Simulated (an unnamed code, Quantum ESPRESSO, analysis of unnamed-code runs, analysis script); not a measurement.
## O_P-Y_Al in AlP (F-43m): levels and formation energies (Quantum ESPRESSO)

At which Fermi levels does O_P-Y_Al in AlP (F-43m) change its charge? Model: a cell of 54 host atoms with 1 P and 1 Al taken out and 1 O and 1 Y put in.

Calculated with Quantum ESPRESSO 7.5; Quantum ESPRESSO plane-wave DFT, PBEsol, GBRV 1.5 PBEsol potentials.

## Step 1: Set-up

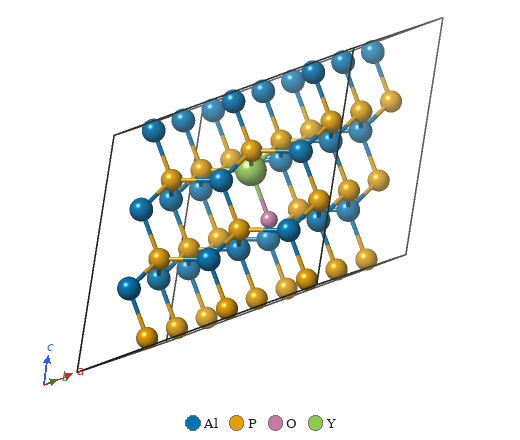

The cell as given, slightly off an axis (aluminium blue, phosphorus orange, oxygen pink, yttrium green).

The cell holds 54 atoms: 26 Al, 26 P, 1 O and 1 Y. Its edges and angles: a = 11.598 Å, b = 11.598 Å, c = 11.598 Å, α = 60.0°, β = 60.0°, γ = 60.0°. It derives from AlP (space group F-43m). Nearest the centre at fractional (0.375, 0.375, 0.542): Y29 at 1.18 Å, O28 at 1.18 Å, P30 at 2.98 Å, P12 at 2.98 Å, P24 at 2.98 Å, Al33 at 2.98 Å, Al45 at 2.98 Å, Al27 at 2.98 Å.

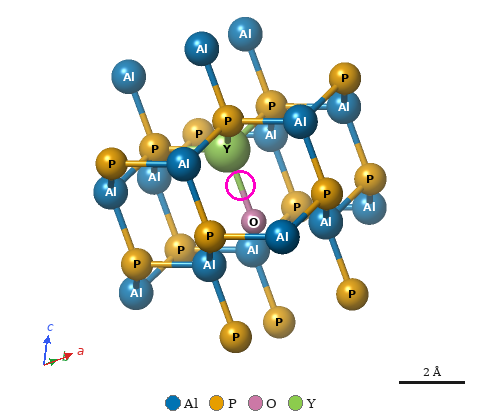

The atoms within 5 Å of the centre. A ring marks the centre wherever it is empty.

Coordinates:

```xyz
54
Lattice="0.0000 8.2014 8.2014 8.2014 0.0000 8.2014 8.2014 8.2014 0.0000" Properties=species:S:1:pos:R:3 pbc="T T T"
Al    0.0000    0.0000    0.0000
P     1.3669    1.3669    1.3669
Al    2.7338    2.7338    0.0000
P     4.1007    4.1007    1.3669
Al    5.4676    5.4676    0.0000
P     6.8345    6.8345    1.3669
Al    2.7338    0.0000    2.7338
P     4.1007    1.3669    4.1007
Al    5.4676    2.7338    2.7338
P     6.8345    4.1007    4.1007
Al    8.2014    5.4676    2.7338
P     9.5683    6.8345    4.1007
Al    5.4676    0.0000    5.4676
P     6.8345    1.3669    6.8345
Al    8.2014    2.7338    5.4676
P     9.5683    4.1007    6.8345
Al   10.9352    5.4676    5.4676
P    12.3020    6.8345    6.8345
Al    0.0000    2.7338    2.7338
P     1.3669    4.1007    4.1007
Al    2.7338    5.4676    2.7338
P     4.1007    6.8345    4.1007
Al    5.4676    8.2014    2.7338
P     6.8345    9.5683    4.1007
Al    2.7338    2.7338    5.4676
P     4.1007    4.1007    6.8345
Al    5.4676    5.4676    5.4676
O     6.8345    6.8345    6.8345
Y     8.2014    8.2014    5.4676
P     9.5683    9.5683    6.8345
Al    5.4676    2.7338    8.2014
P     6.8345    4.1007    9.5683
Al    8.2014    5.4676    8.2014
P     9.5683    6.8345    9.5683
Al   10.9352    8.2014    8.2014
P    12.3020    9.5683    9.5683
Al    0.0000    5.4676    5.4676
P     1.3669    6.8345    6.8345
Al    2.7338    8.2014    5.4676
P     4.1007    9.5683    6.8345
Al    5.4676   10.9352    5.4676
P     6.8345   12.3020    6.8345
Al    2.7338    5.4676    8.2014
P     4.1007    6.8345    9.5683
Al    5.4676    8.2014    8.2014
P     6.8345    9.5683    9.5683
Al    8.2014   10.9352    8.2014
P     9.5683   12.3020    9.5683
Al    5.4676    5.4676   10.9352
P     6.8345    6.8345   12.3020
Al    8.2014    8.2014   10.9352
P     9.5683    9.5683   12.3020
Al   10.9352   10.9352   10.9352
P    12.3020   12.3020   12.3020
```

The host's dielectric constants go in as inputs: 8.58 for the electrons alone, 10.80 with the ions, from a response run on this crystal (DFPT, PBEsol, ph.x of Quantum ESPRESSO) at that run's own cell.

The cell's shortest repeat is 11.6 Å.

## Step 2: Quantum ESPRESSO: the charge states

Each charge needs its own total energy at its own relaxed structure. Quantum ESPRESSO starts from the structures that the unnamed code relaxed in the same cell. A uniform background keeps charged cells neutral.

Method: Quantum ESPRESSO plane-wave DFT, PBEsol, GBRV 1.5 PBEsol potentials. One state in full; the table below says how the others differ.

Contents of pw.in:

```
&CONTROL
  calculation = 'relax'
  prefix = 'pwscf'
  outdir = './tmp'
  pseudo_dir = './pseudo'
  tprnfor = .true.
  disk_io = 'low'
  nstep = 70
  forc_conv_thr = 0.00078
  etot_conv_thr = 0.0001
/
&SYSTEM
  ibrav = 0
  nat = 54
  ntyp = 4
  ecutwfc = 40
  ecutrho = 324
  nbnd = 117
  occupations = 'fixed'
  tot_charge = -1
  nosym = .true.
/
&ELECTRONS
  conv_thr = 5d-08
  electron_maxstep = 100
  mixing_beta = 0.5
/
&IONS
  ion_dynamics = 'bfgs'
/
ATOMIC_SPECIES
Al    26.9815 al_pbesol_v1.uspp.F.UPF
P     30.9738 p_pbesol_v1.5.uspp.F.UPF
O     15.9990 o_pbesol_v1.2.uspp.F.UPF
Y     88.9058 y_pbesol_v1.4.uspp.F.UPF
CELL_PARAMETERS angstrom
   0.0000000000    8.2013632410    8.2013632410
   8.2013632410    0.0000000000    8.2013632410
   8.2013632410    8.2013632410    0.0000000000
ATOMIC_POSITIONS crystal
Al    -0.0008016964    0.0015400589    0.0020752333
P      0.0809002003    0.0869039514    0.0852725198
[... 7 atom lines left out ...]
P      0.0999765407    0.4150541148    0.4141803028
Al     0.0016391342    0.3362931324    0.6649461545
P      0.0760967346    0.4231648349    0.7512404246
[... 11 atom lines left out ...]
P      0.4137600176    0.0824311344    0.7589718855
[... 2 atom lines left out ...]
Al     0.3582532939    0.3255114815    0.3262185933
O      0.4677176882    0.3382501411    0.3862791052
Y      0.3551168531    0.3593894806    0.5950427365
P      0.4165114752    0.4208932179    0.7513585789
[... 2 atom lines left out ...]
Al     0.3316246010    0.6556575470    0.3521724420
[... 11 atom lines left out ...]
Al     0.6497682011    0.3279980866    0.3279492492
P      0.7394509881    0.4141377053    0.4125687658
Al     0.6633182621    0.3364300637    0.6636041243
[... 6 atom lines left out ...]
P      0.7461310166    0.7512389195    0.7539439978
K_POINTS crystal
1
0.25 0.25 0.25 1.0
```

Contents of pp_potential.in:

```
&INPUTPP
  prefix = 'pwscf'
  outdir = './tmp'
  filplot = 'potential.dat'
  plot_num = 11
/
&PLOT
  nfile = 1
  filepp(1) = 'potential.dat'
  iflag = 3
  output_format = 6
  fileout = 'potential.cube'
/
```

Started as:

```sh
OMP_NUM_THREADS=1 mpirun -n 4 pw.x -in pw.in > pw.out
OMP_NUM_THREADS=1 mpirun -n 4 pp.x -in pp_potential.in > pp_potential.out
```

Output:

```text
[shortened: banners, details of potentials and solvers, and blank lines are left out]
     bravais-lattice index     =            0
     lattice parameter (alat)  =      21.9179  a.u.
     unit-cell volume          =    7445.3435 (a.u.)^3
     number of atoms/cell      =           54
     number of atomic types    =            4
     number of electrons       =       226.00
     number of Kohn-Sham states=          117
     kinetic-energy cutoff     =      40.0000  Ry
     charge density cutoff     =     324.0000  Ry
     scf convergence threshold =      5.0E-08
     mixing beta               =       0.5000
     number of iterations used =            8  plain     mixing
     energy convergence thresh.=      1.0E-04
     force convergence thresh. =      7.8E-04
     Exchange-correlation= SLA  PW   PSX  PSC
                           (   1   4  10   8   0   0   0)
     nstep                     =           70
     crystal axes: (cart. coord. in units of alat)
               a(1) = (   0.000000   0.707107   0.707107 )
               a(2) = (   0.707107   0.000000   0.707107 )
               a(3) = (   0.707107   0.707107   0.000000 )
     PseudoPot. # 1 for Al read from file:
     al_pbesol_v1.uspp.F.UPF
     Pseudo is Ultrasoft + core correction, Zval =  3.0
[...]
PseudoPot. # 2 for P  read from file:
     p_pbesol_v1.5.uspp.F.UPF
     Pseudo is Ultrasoft + core correction, Zval =  5.0
[...]
PseudoPot. # 3 for O  read from file:
     o_pbesol_v1.2.uspp.F.UPF
     Pseudo is Ultrasoft + core correction, Zval =  6.0
[...]
PseudoPot. # 4 for Y  read from file:
     y_pbesol_v1.4.uspp.F.UPF
[...]
convergence has been achieved in  14 iterations
     Forces acting on atoms (cartesian axes, Ry/au):
     atom    1 type  1   force =     0.00000604    0.00000173   -0.00000651
[...]
Total force =     0.002633     Total SCF correction =     0.000319
[...]
number of scf cycles    =   1
     number of bfgs steps    =   0
     energy             new  =    -702.1589610006 Ry
     new trust radius        =       0.0012799032 bohr
[...]
ATOMIC_POSITIONS (crystal)
Al              -0.0008020456        0.0015399881        0.0020756941
[...]
Self-consistent Calculation
     iteration #  1     ecut=    40.00 Ry     beta= 0.50
     total energy              =    -702.15896647 Ry
     estimated scf accuracy    <       0.00000104 Ry
     iteration #  2     ecut=    40.00 Ry     beta= 0.50
     total energy              =    -702.15896667 Ry
     estimated scf accuracy    <       0.00000094 Ry
     iteration #  3     ecut=    40.00 Ry     beta= 0.50
[...]
k = 0.1768 0.1768 0.1768 ( 31782 PWs)   bands (ev):
   -36.5885 -16.9621 -16.7758 -16.6386 -13.2414  -6.3157  -5.7511  -5.4269
[...]
highest occupied, lowest unoccupied level (ev):     5.9581    6.9247
!    total energy              =    -702.15896683 Ry
     estimated scf accuracy    <       0.00000002 Ry
[...]
convergence has been achieved in   3 iterations
     Forces acting on atoms (cartesian axes, Ry/au):
     atom    1 type  1   force =    -0.00000332    0.00001405   -0.00000588
[...]
Total force =     0.001786     Total SCF correction =     0.000202
[...]
bfgs converged in   2 scf cycles and   1 bfgs steps
[...]
End of BFGS Geometry Optimization
     Final energy             =    -702.1589668290 Ry
[...]
ATOMIC_POSITIONS (crystal)
Al              -0.0008020456        0.0015399881        0.0020756941
[...]
JOB DONE.
```

Wall time 5.1 min (4 MPI ranks of Arm Neoverse N1, shared host); peak memory 3.7 GiB; 20 min of CPU time.

The runs, on 4 MPI ranks of Arm Neoverse N1, shared host:

```
charge  moment held (μB)                      k-points  occupations    outcome  force calls  largest force component (eV/Å)     time
    −1           no spin        one point at (¼, ¼, ¼)        fixed  converged            2                           0.015  5.1 min
    −1           no spin  2×2×2 shifted by half a step        fixed  converged            1                            0.19   11 min
    +1           no spin        one point at (¼, ¼, ¼)        fixed  converged            1                           0.019  4.3 min
    +1           no spin  2×2×2 shifted by half a step        fixed  converged            1                            0.19   11 min
    +2                 1        one point at (¼, ¼, ¼)        fixed  converged            1                           0.016  7.2 min
    +2                 1  2×2×2 shifted by half a step        fixed  converged            1                            0.19   19 min
     0                 1        one point at (¼, ¼, ¼)        fixed  converged            2                           0.019  8.7 min
     0                 1  2×2×2 shifted by half a step        fixed  converged            1                            0.13   21 min
```

## Step 3: Corrections and levels

A charged cell interacts with its periodic copies and the background. The energy of a point charge, screened by the host's static dielectric constant, removes the leading part. The potential at far atoms (Gaussian weight of 0.7 Å), less the host's and less the model's, gives a shift, which enters times the charge.

The host is the defect-free supercell at the same k-points; band edges come from the unit cell, dense mesh. Chemical potentials: Al (fcc), O (O2 molecule), P (black phosphorus) and Y (hcp), in the same program.

Quantum ESPRESSO, by state, in eV:

| charge | moment (μB) | energy over the host, electrons at the valence top | point-charge term | shift at far sites | its spread | correction |
| --- | --- | --- | --- | --- | --- | --- |
| −1 | 0 | -1397.09 | 0.186 | 0.154 | 0.025 | 0.032 |
| +1 | 0 | -1399.92 | 0.186 | 0.085 | 0.039 | 0.271 |
| +2 | 1 | -1399.88 | 0.745 | 0.006 | 0.034 | 0.758 |
| 0 | 1 | -1398.54 | 0.000 | 0.122 | 0.013 | 0.000 |

Potentials at atomic sites for charge −1, some of the atoms:

```csv
atom,"distance from the model charge, at the starting site (Å)",potential less the host's (eV),point-charge model (eV)
Al33,2.827,0.938,0.119
P24,3.021,0.386,0.092
P10,3.889,0.141,0.009
Al11,4.014,0.097,0.001
Al23,4.029,0.129,0.000
Al17,4.093,0.170,-0.004
P32,4.763,0.207,-0.032
P6,4.858,0.107,-0.043
P44,4.883,0.039,-0.036
Al39,4.908,0.089,-0.045
Al31,5.552,0.092,-0.055
P20,5.603,0.097,-0.056
Al3,6.172,0.151,-0.058
Al9,6.202,0.056,-0.058
P54,6.211,0.121,-0.058
Al37,6.224,0.063,-0.075
P4,6.760,0.084,-0.063
Al53,6.799,0.084,-0.063
```

Levels between the charges obtained, the lowest state of each, in eV from the valence top:

```
  level  corrected  uncorrected
(+2/+1)     -0.533       -0.047
 (+1/0)      1.116        1.388
 (0/−1)      1.481        1.448
```

Limit set by the element alone; other compounds of these elements are not counted. Chemical potentials from the elements' reference states: Al 0.00 eV, P -1.14 eV, O 0.00 eV, Y 0.00 eV. Formation energy by charge state (Al-rich; gap 1.45 eV):

```csv
charge,at valence top (eV),at conduction bottom (eV),correction included (eV)
+2,-4.44,-1.54,0.76
+1,-4.97,-3.52,0.27
0,-3.85,-3.85,0.00
−1,-2.37,-3.82,0.03
```

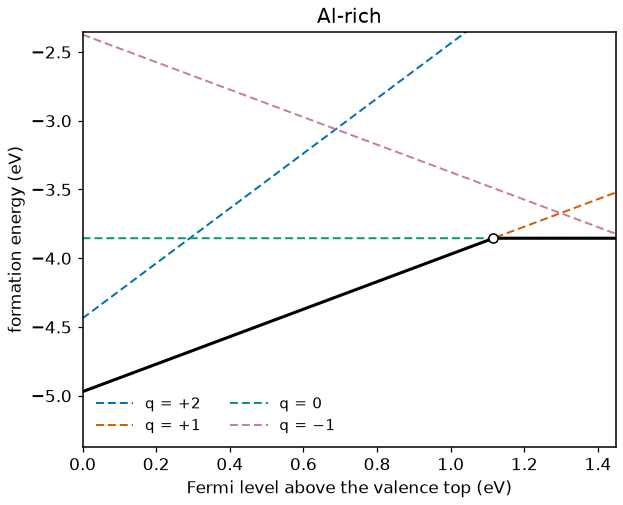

Formation energy against Fermi level; the thick line follows the lowest charge state and circles mark the transition levels.

Limit set by the element alone; other compounds of these elements are not counted. Chemical potentials from the elements' reference states: P 0.00 eV, Al -1.14 eV, O 0.00 eV, Y 0.00 eV. Formation energy by charge state (P-rich; gap 1.45 eV):

```
charge  at valence top (eV)  at conduction bottom (eV)  correction included (eV)
    +2                -4.44                      -1.54                      0.76
    +1                -4.97                      -3.52                      0.27
     0                -3.85                      -3.85                      0.00
    −1                -2.37                      -3.82                      0.03
```

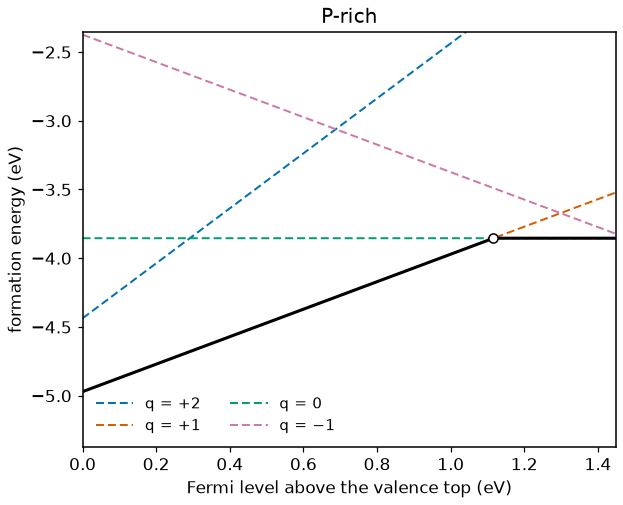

Formation energy against Fermi level; the thick line follows the lowest charge state and circles mark the transition levels.

## Step 4: What came out

| Item | Value |
| --- | --- |
| gap of the host | 1.45 eV |
| formation energy at charge plus 1, Fermi level at the valence top, the exchanged atoms from their elements | -3.83 eV |
| formation energy at charge 0, Fermi level at the valence top, the exchanged atoms from their elements | -2.71 eV |

What this shows: With Quantum ESPRESSO, O_P-Y_Al has (+1/0) at 1.12 and (0/−1) at 1.48 (just past the conduction bottom) eV from the valence top, in doubt (see the remarks), in a gap of 1.45 eV (charges −1 to +2 were run). The largest correction, 0.758 eV at charge +2, is 0.745 eV from the point charge and 0.013 eV from the shift. Of the steps between neighbouring charges, (+2/+1) (-0.53 eV) and (0/−1) (1.48 eV) lie outside the gap. Where such a step puts a carrier into a host band, it costs more at these k-points than at the band edge (no band-filling term is applied), and its value means little; where the carrier stays bound, the too small gap or a large relaxation puts the step outside. (+1/0) stands at 1.12 eV corrected and at 1.27 eV with the shift of the neutral cell alone; the second value is within 0.25 eV of a band edge or past it. The correction assumes a bound carrier. (0/−1) lies within 0.15 eV of a band edge, inside the error of the method. At charge +2 the lowest empty level stands within 0.1 eV of the host's valence top or under it, so that hole isn't clearly bound. At the relaxations' single k-point the defect-free supercell missed the unit cell's energy by 0.09 eV an atom, so the energies were taken again on a 2×2×2 mesh, where forces reach 0.19 eV/Å: the structures are not quite minima there. Under Al-rich conditions the lowest formation energy of the charges run is negative for Fermi levels from 0.00 to 1.45 eV. Under P-rich conditions the lowest formation energy of the charges run is negative for Fermi levels from 0.00 to 1.45 eV. The foreign element is taken from its own standard phase; compounds that it forms with the host's elements would lower its chemical potential, for oxides and fluorides by several eV, and raise these energies as much, so the negative values may come from the reference alone. The elemental reference is the O2 molecule, taken at 0 K, with no correction of the binding and no zero-point energy. What this leaves open: PBEsol makes the gap too small and tends to spread out bound carriers; force components of up to 0.19 eV/Å remain in a run at the final settings.

[Logs are printed without paths, hosts, clocks, repeated set-up lines and the standing remarks that a program may print on its own settings, such as how far it seeks lower states.]

[Hosts, paths, dates, database ids (printed as entryN), source tags and the programs' standing remarks are cut or masked in the printed files.]

[Where a table of states has a column of steps, it counts the stored structures, which are thinned; the runs took as many ionic steps or more.]

[For some hosts the program warned that the k-mesh of the response run may be too coarse for force constants and the static dielectric constant; such warnings are not shown here.]
